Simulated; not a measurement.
# CuPd: vibrational heat capacity

CuPd, cubic, space group Pm3̄m (No. 221), with a = 2.961 Å. The phonons behind the curve were computed with PBEsol by density-functional perturbation theory on 4 × 4 × 4 wavevectors (a plane-wave cutoff of 420 eV and 16 × 16 × 16 k-points), at the computed lattice constants.

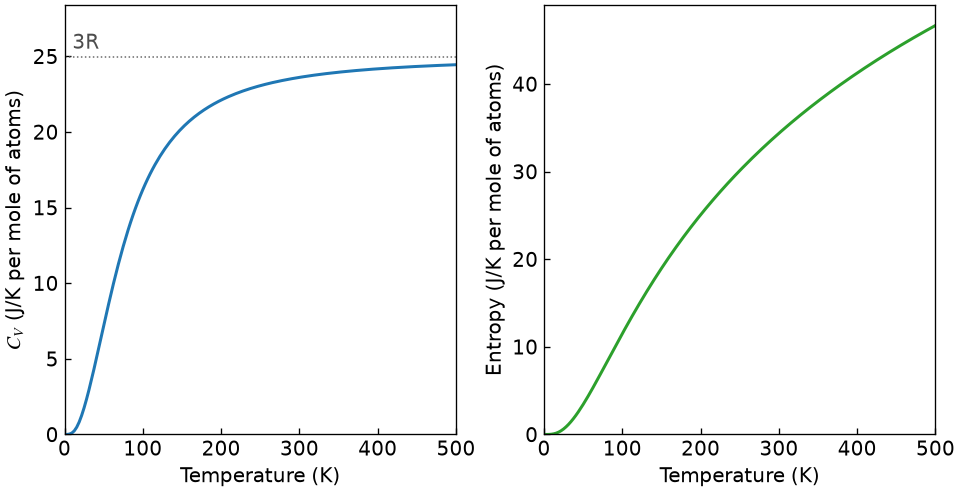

At 300 K the heat capacity is 23.6 J/K per mole of atoms, 95 % of the classical 3R = 24.9. Half of 3R is reached at 75 K and 90 % at 214 K. The highest phonon frequency is 246 cm⁻¹, which corresponds to 353 K: far below that temperature the stiffest modes are hardly excited. The vibrational entropy at 300 K is 34.4 J/K per mole of atoms. The calculation is harmonic and at constant volume, so a measured heat capacity at constant pressure lies somewhat higher at high temperature.

Cost of the run (DFPT phonons, PBEsol, CuPd, 2 atoms, k-mesh 16×16×16, cutoff 420 eV, q-mesh 4×4×4): 11 min of wall time on 4 threads of Arm Neoverse V1, shared host.
